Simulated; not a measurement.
# P_i (7-fold void) in AlPO4 (P3_121), charge +1, part 2 of 2

How does the lattice of AlPO4 (P3_121) respond to P_i (7-fold void) at charge +1, and which states lie at the filling edge? The model is a cell of 72 host atoms with 1 P put in.

Plane-wave PAW DFT, PBEsol; relaxation and single points of a defect supercell at fixed charge in a uniform background.

So far: The structure; Relaxing the atoms, PBEsol.

### Step 2. Relaxing the atoms, PBEsol (continued)

Level of this step: plane-wave PAW DFT, PBEsol; relaxation of all atoms of a defect supercell at fixed charge in a uniform background.

Step by step:

```
step  energy less that of the first step (eV)  largest force component (eV/Å)
   1                                   0.0000                          6.2271
   2                                  -2.7851                          3.9404
   3                                  -4.7294                          2.0878
   4                                  -5.2469                          1.3641
   5                                  -5.5915                          0.5289
   6                                  -5.6365                          1.0158
   7                                  -5.6795                          0.6548
   8                                  -5.7509                          0.4116
   9                                  -5.7103                          0.6998
  10                                  -5.8142                          0.0703
  11                                  -5.8140                          0.1775
  12                                  -5.8186                          0.0502
  13                                  -5.8190                          0.0658
  14                                  -5.8197                          0.0116
  15                                  -5.8197                          0.0116
```

Relaxation steps 9, 11 were tried and not accepted.

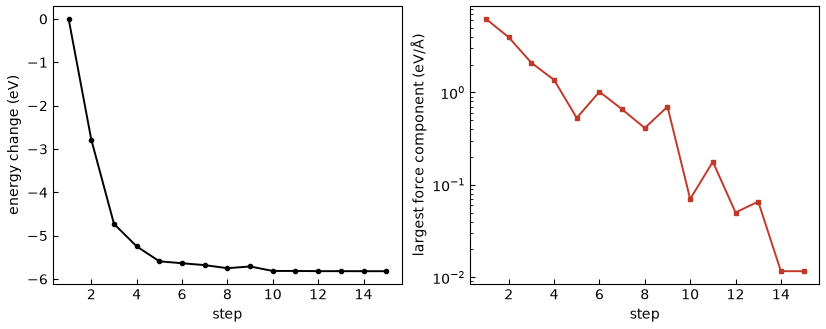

Energy and largest force along the relaxation.

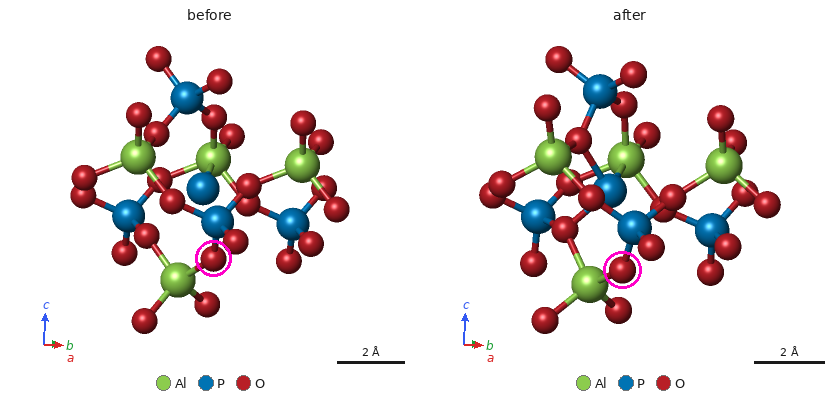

Before and after: the atoms that start within 5 Å of the centre. O15, which moves most, is ringed if it is among them.

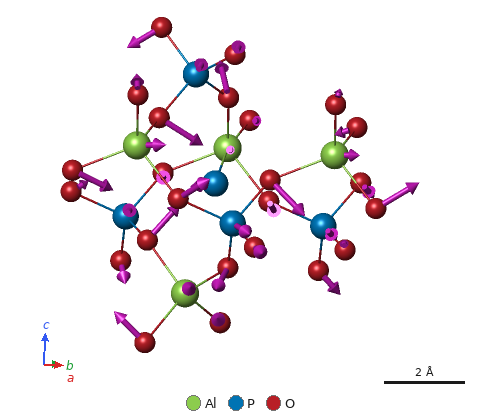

Displacements in the relaxation from the typed sites near the centre, exaggerated, the mean shift taken out; the longest in the cell stands for 0.50 Å.

The atoms that moved most (Å, from the sites as typed, ahead of the random displacement, the mean shift of all atoms taken out):

```
atom      dx      dy      dz  length
 O15   0.338  -0.323  -0.182   0.502
 O52   0.363   0.125  -0.280   0.475
  O8  -0.318   0.101   0.296   0.446
 O13   0.132   0.356  -0.210   0.434
 O11   0.375   0.054   0.175   0.418
 O65   0.216   0.265   0.226   0.410
  O7   0.092   0.238   0.306   0.399
 O34   0.068   0.355  -0.145   0.389
```

The largest force component ends at 0.0116 eV/Å, within the tolerance of 0.02 eV/Å. The energy fell by 5.82 eV, counted from the randomly displaced start.

Neighbours of P73 at the end:

```
atom  distance (Å)
  O7         1.769
 O13         1.845
Al19         2.429
 O29         2.627
 Al3         2.786
  O8         2.809
 O52         2.813
  P6         2.879
 O16         2.913
  P5         2.918
```

Among the atoms that came to bonding distance: O7–P73 1.77 Å (from 2.28).

### Step 3. Single point on the relaxed structure

The relaxed structure is kept and the sampling changed to a 2×2×2 shifted mesh. This run also reports how far each state near the gap is spread.

The sampling is now a 2×2×2 shifted mesh.

qp1.point/input.yaml reads:

```yaml
crystal:
  checkpoint: "../qp1.relax.run"
  host: checkpoint
total_charge: 1
basis:
  ecutwfc: 420
  xc_grid: 2
hamiltonian:
  xc: pbesol
kpoints:
  mp_grid: { grid: [2, 2, 2], shift: [0.5, 0.5, 0.5] }
scf:
  occupations: { method: fermi_dirac, width: 0.01 }
  max_iter: 100
output:
  forces: true
  eigenvalues: true
  charged_corrections:
    epsilon: [2.41, 2.41, 2.45]
    static_epsilon: 4.71
    defect_position: [0.324458, 0.33374, 0.253283]
  eigenstates: { localisation: true }
  populations: true
  band_densities: [{ bands: [v1, v1] }, { bands: [c1, c1] }]
  write_density: true
  write_potential: true
  volumetric_format: npy
  elf: true
checkpoint:
  read: "../qp1.relax.run"
  write: "../qp1.point.run"
  compress: false
  write_wavefunctions: false
  write_every: 100000
```

On the command line:

```
$ dft run input.yaml --threads 4 --pin off --max-ram 7536MiB --backend cpu --events-out ev --progress --plain --runs-dir out
```

Numbers of over 12 decimals in the logs are rounded to 6 here.

The log of the run:

```text
[...]
crystal.checkpoint: the structure is that of <dir>, a `relax` run, at its step 15: its result, under pbesol at a charge of 1 e; 73 atoms read, 0 with a starting moment; crystal.structure_sha256 for this input is
[...]
Crystal: 73 atoms, lattice volume = 946.487 Å³
Basis set: ecut = 420 eV, 18493 PW (Γ), exchange–correlation on 144×144×150 points (8 copies of the dense FFT grid, shifted against one another)
Bands: 267, of which v1, the nominal top of the filled ones, is band 194 counted from 1 (193 counted from 0)
Symmetry: 1 space group operations
[...]
k-points: 4 of 8 (time reversal used)
[...]
SCF iter   5: F=-42906.108165 eV  HF=-42906.108165 eV  |F-HF|=8.83e-9  |Δ(HF+E_count)|=   7.13e-8  Δρ=2.38e-6  dr2=4.87e-8  ethr=2.58e-11  ⟨swp⟩=17.2  Hψ=7810  notcnv=0
SCF 1 converged in 5 iterations: F = -42906.108165 eV  dr2 = 4.87e-8
[...]
SCF converged after 5 iterations
Free energy (F): -42906.108165 eV
[...]
Internal energy: -42906.108165 eV  (E = F + TS)
E sigma→0 (E₀):  -42906.108165 eV
Fermi energy:    5.818897 eV
[...]
--- Forces (eV/Å), atoms counted from 1 ---
  atom   1  Al     0.00004857     0.00182020    -0.01304694
  atom   2  Al    -0.00002589     0.00201737     0.00190469
  atom   3  Al    -0.00560972    -0.00788041     0.00714228
  [... 2 atoms left out ...]
  atom   6  P     -0.00126968    -0.00302350     0.00900299
  atom   7  O      0.00331542    -0.00449912    -0.01382713
  atom   8  O     -0.00273833     0.00240961    -0.00715767
  [... 4 atoms left out ...]
  atom  13  O     -0.00144825     0.01158601     0.00453828
  [... 1 atom left out ...]
  atom  15  O      0.00364078    -0.00049992    -0.00146677
  [... 3 atoms left out ...]
  atom  19  Al    -0.00134064    -0.00463152    -0.00146707
  [... 9 atoms left out ...]
  atom  29  O     -0.00533492     0.00730675    -0.00259641
  [... 22 atoms left out ...]
  atom  52  O     -0.00723760     0.01058910    -0.00277273
  [... 20 atoms left out ...]
  atom  73  P      0.00781458    -0.01408785     0.00821326
  max |Σ_I F_I| component: 1.30e-4 eV/Å
--- Charged-cell corrections in eV (Makov–Payne, q = +1.000 e, ε = [2.410, 2.410, 2.450] of the electrons, 4.710 with the ions) ---
[...]
E_corr1          = +0.857489  (monopole, q²α_M/2ε̄L, of the cell on which ε is isotropic)
  F Makov-Payne    = n/a  (the rows are of the electrons' constant alone; dft place-levels tells what screens the charge)
[...]
--- Band table (eV) ---
[...]
[... further k-points left out ...]
--- Löwdin populations: 73 sites ---
  site symbol       q [e]
     0     Al      1.6160
     1     Al      1.6033
     2     Al      1.6466
  [... 2 atoms left out ...]
     5      P      2.8184
     6      O      6.6322
     7      O      6.7398
  [... 4 atoms left out ...]
    12      O      6.6544
  [... 1 atom left out ...]
    14      O      6.7718
  [... 3 atoms left out ...]
    18     Al      1.7889
  [... 9 atoms left out ...]
    28      O      6.7847
  [... 22 atoms left out ...]
    51      O      6.7860
  [... 20 atoms left out ...]
    72      P      4.4197
  spilling = 0.014575 (of n_electrons = 388.000000)
--- Band densities, each state counted as filled ---
  window                                       electrons  max residual (eV)  cut levels
  bands: [v1, v1]                               2.000000             2.7e-9           0
  bands: [c1, c1]                               2.000000             2.5e-4           0
```

It took 63 s on 4 threads of Arm Neoverse V2, shared host; peak memory 4.5 GiB.

Reading the cycles: dr2 is the Hartree energy of the density residual (eV), the measure of convergence; HF is the Harris–Foulkes estimate of the energy, which meets the free energy F at convergence.

Under PBEsol at a 2×2×2 shifted mesh the largest force component on this structure is 0.01 eV/Å.

States next to the filling edge at the first k-point, on the run's own zero (eigenstates.tsv). The participation number counts the atoms that a state is spread over, of 73; bands count from 0.

```
spin  band  energy (eV)  occupation  participation  largest share on  share
both   188        2.224        2.00           29.4               O71   0.07
both   189        2.251        2.00           30.4               O33   0.06
both   190        2.312        2.00           32.9               O64   0.05
both   191        2.353        2.00           22.7               O31   0.08
both   192        2.394        2.00           25.4               O29   0.09
both   193        4.348        2.00            3.4               P73   0.52
both   194        7.293        0.00            4.4               P73   0.44
both   195        7.450        0.00            4.5               P73   0.44
both   196        8.781        0.00           56.8               P73   0.05
both   197        9.334        0.00           55.2               P73   0.03
both   198        9.399        0.00           57.1               Al3   0.04
```

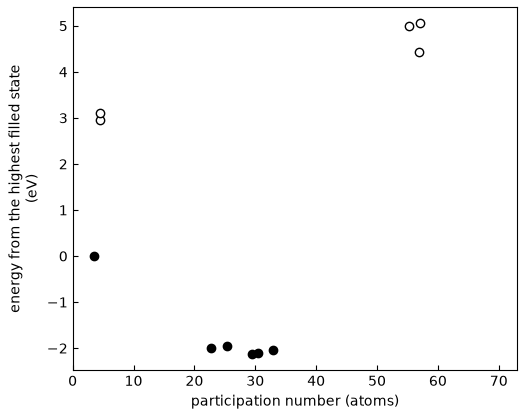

States next to the filling edge at the first k-point: energy against spread. Filled marks are occupied, open marks empty.

Under PBEsol at the first k-point of a 2×2×2 shifted mesh, the highest filled state is spread over 3 of 73 atoms, and the lowest empty one, 2.95 eV above it, is spread over 4 of 73 atoms.

Valence electrons by atom (Löwdin), nearest atoms first, with the excess over far atoms of the same element, which can also hold differences between inequivalent host sites (the log counts sites from 0):

```
atom  distance from the centre (Å)  electrons  excess
 P73                          0.18      4.420   1.650
 O13                          1.87      6.654  -0.130
  O7                          1.92      6.632  -0.152
Al19                          2.48      1.789   0.188
 O29                          2.62      6.785   0.001
 O52                          2.64      6.786   0.002
  O8                          2.81      6.740  -0.044
 Al3                          2.83      1.647   0.045
```

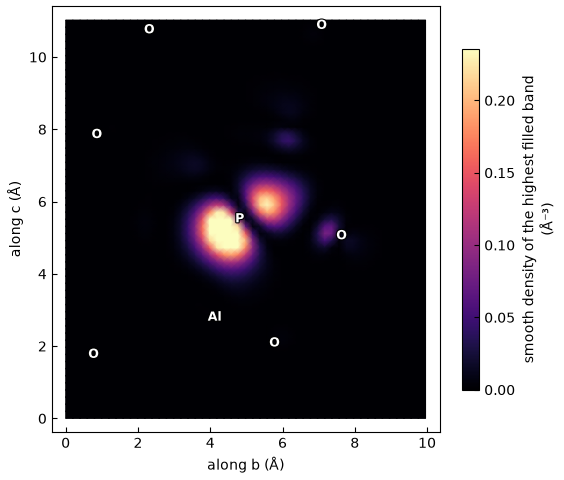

Smooth density of the highest filled band in the bc plane at fractional x = 0.324, through the centre, with atoms of Al and O and P within 0.45 Å of it.

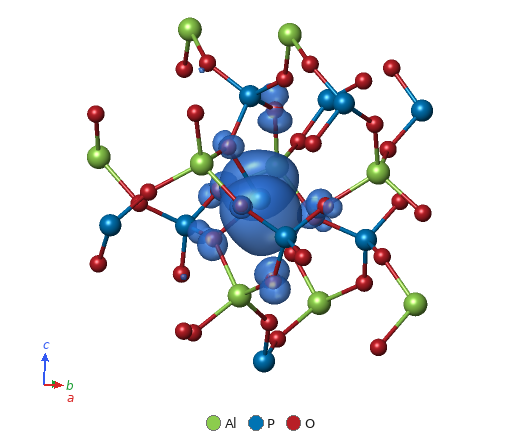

Surface of smooth density of the highest filled band = 0.035 Å⁻³, which holds about 70 % of the integral of its size. Atoms within 5.5 Å of the centre are drawn. Bonds to atoms that aren't drawn are left out.

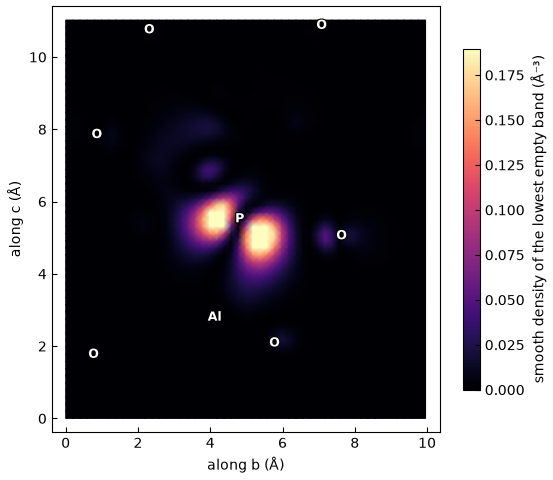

Smooth density of the lowest empty band in the bc plane at fractional x = 0.324, through the centre, with atoms of Al and O and P within 0.45 Å of it.

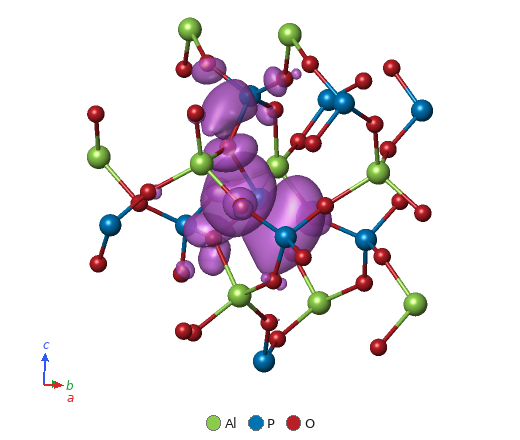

Surface of smooth density of the lowest empty band = 0.02 Å⁻³, which holds about 70 % of the integral of its size. Atoms within 5.5 Å of the centre are drawn. Bonds to atoms that aren't drawn are left out.

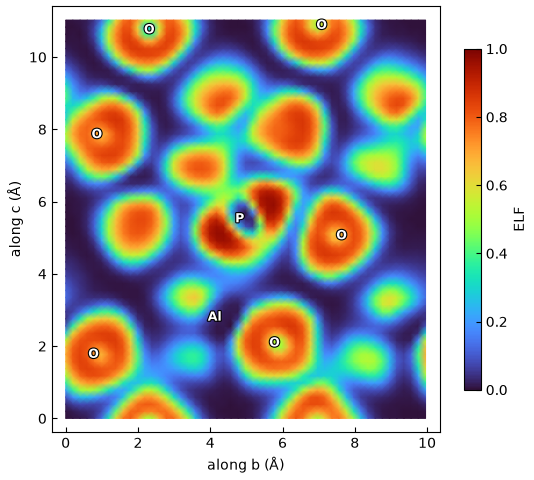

ELF in the bc plane at fractional x = 0.324, through the centre, with atoms of Al and O and P within 0.45 Å of it. It is the smooth field of the valence electrons, not physical close to the nuclei.

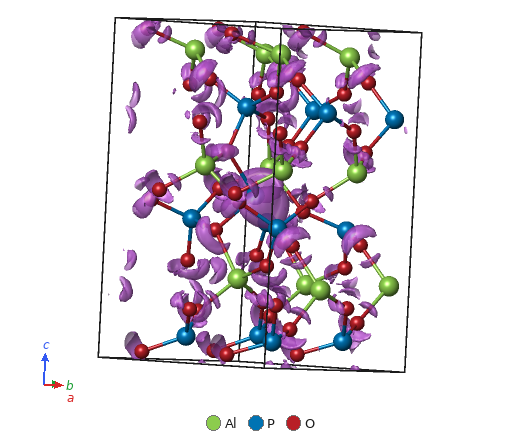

Surface of ELF = 0.85.

### Step 4. Results

| Property | Result |
| --- | --- |
| charge | +1 |
| total moment | none, the run has no spin polarisation |
| energy gained in the first finished relaxation of this state as set up | 5.82 eV, from the start as set up |
| largest displacement from the places given at the start | 0.50 Å |
| neighbours of P73 | O 1.77, O 1.84, Al 2.43, O 2.63, Al 2.79, O 2.81, O 2.81 Å |
| highest filled state at the first k-point | spread over 3 of 73 atoms |
| lowest empty state at the first k-point | 2.95 eV above it, spread over 4 of 73 atoms |

In words: At charge +1 the cell relaxes by 5.82 eV from its start (a figure that depends in part on that start) in its first finished relaxation; after the last one (PBEsol) atoms stand up to 0.50 Å from the places given at the start; at the first k-point the highest filled state is spread over 3 of 73 atoms and the lowest empty one lies 2.95 eV above it. The energy fell by 5.820 eV from the randomly displaced start; against the sites as typed, O15 ends farthest off, by 0.50 Å, once the mean shift is taken out. Atoms in the farther half of the cell moved by 0.11 Å (median): the host may distort by itself, the coarse k-points may move its atoms, or the cell is too small for the defect's strain, so these moves and energies may not be those of an isolated defect. Keep in mind: PBEsol makes the gap too small and tends to spread out bound carriers.

[Logs are printed without paths, hosts, clocks, repeated set-up lines and the standing remarks that a program may print on its own settings, such as how far it seeks lower states.]

[Hosts, paths, dates, database ids (printed as entryN), source tags and the programs' standing remarks are cut or masked in the printed files.]

[A defect's name tells the site on which it was built; relaxed atoms can leave that site.]

[For some hosts the program warned that the k-mesh of the response run may be too coarse for force constants and the static dielectric constant; such warnings are not shown here.]
